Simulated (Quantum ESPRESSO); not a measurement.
# XANES of TiGa at the Ga K edge

TiGa in the tetragonal space group P4/mmm, with a = 2.796 Å and c = 3.953 Å. Nearest to the absorbing atom are eight Ti at 2.80 Å and four Ga at 2.80 Å. The Ga K edge was computed with PBEsol in Quantum ESPRESSO's XSpectra, from dipole transitions into the empty bands. One of the 8 atoms of the repeated cell carries a core hole, and the excited electron sits in the lowest empty state. Each line is drawn as a Lorentzian of 0.91 eV half width that widens to 1.75 eV at 25 eV.

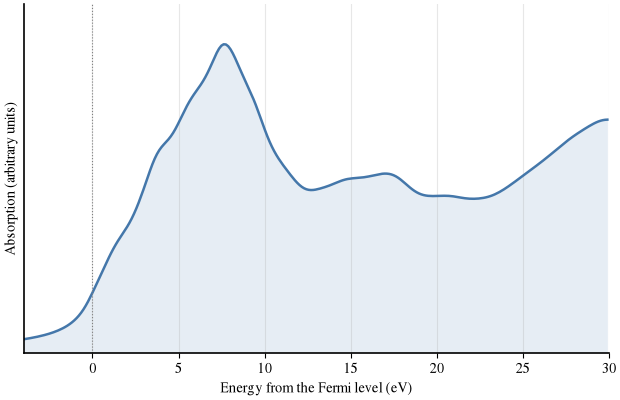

## Read from the plot

1. At what energy does the curve first reach half of its greatest height?
2. At what energy does the absorption peak in the range shown?
3. Which states does this edge probe?

## Answers

1. At about 2.8 eV.
2. 7.7 eV above the Fermi level.
3. A K edge shows transitions from the 1s level into empty p states on the absorbing atom.

With holes 5.6 Å apart the shape may not be converged with the size of the cell. Whether TiGa takes this structure at room conditions isn't tested here.

Measured cost of the runs behind these results (PBEsol, TiGa, cutoff 62 Ry), all on 4 MPI ranks of Arm Neoverse V2, shared host:

| program | run | atoms | k-mesh | core hole | wall time |
| --- | --- | --- | --- | --- | --- |
| Quantum ESPRESSO's pw.x | SCF | 2 | 9×9×7 | – | 7.8 s |
| Quantum ESPRESSO's pw.x | SCF | 8 | 6×6×6 | XCH | 1.9 min |
| Quantum ESPRESSO's xspectra.x | absorption spectrum | 8 | 6×6×6 | XCH | 7.8 min |

Each time is that of one step. Some steps read the files of earlier runs, which need not all be listed here.

[This study's Quantum ESPRESSO runs used version 7.5.]
